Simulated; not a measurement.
# C on the Ge site in Ge₃N₄: how the atoms around it move

C on the Ge site in Ge₃N₄, a crystal with space group P6₃/m: neutral, in a supercell of 56 atoms. The atoms were relaxed with PBEsol.

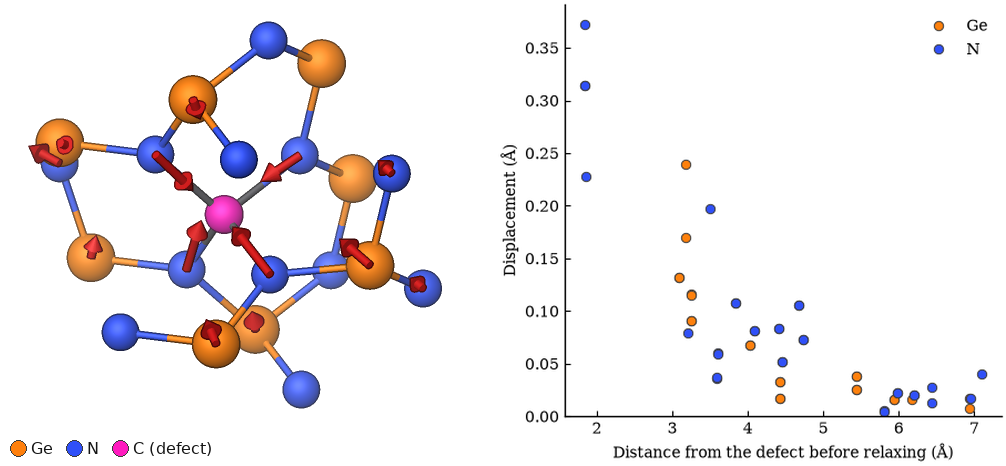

Left: the surroundings of the defect before relaxing, with arrows 4 times as long as the displacements. Right: how far each other atom moves.

The nearest neighbours of the C atom are four N. Their distance from it shrinks from 1.84 to 1.54 Å on average. They don't all do so alike: afterwards they lie between 1.52 and 1.59 Å away. The largest displacement of another atom is 0.37 Å; beyond 4.0 Å, half the shortest distance between a defect and its periodic image, no atom moves by more than 0.11 Å.

Run time: 78 s on 4 threads of Arm Neoverse V1, shared host (relaxation of atoms, PBEsol, Ge23CN32, 56 atoms, k-mesh 1×1×1, cutoff 420 eV).
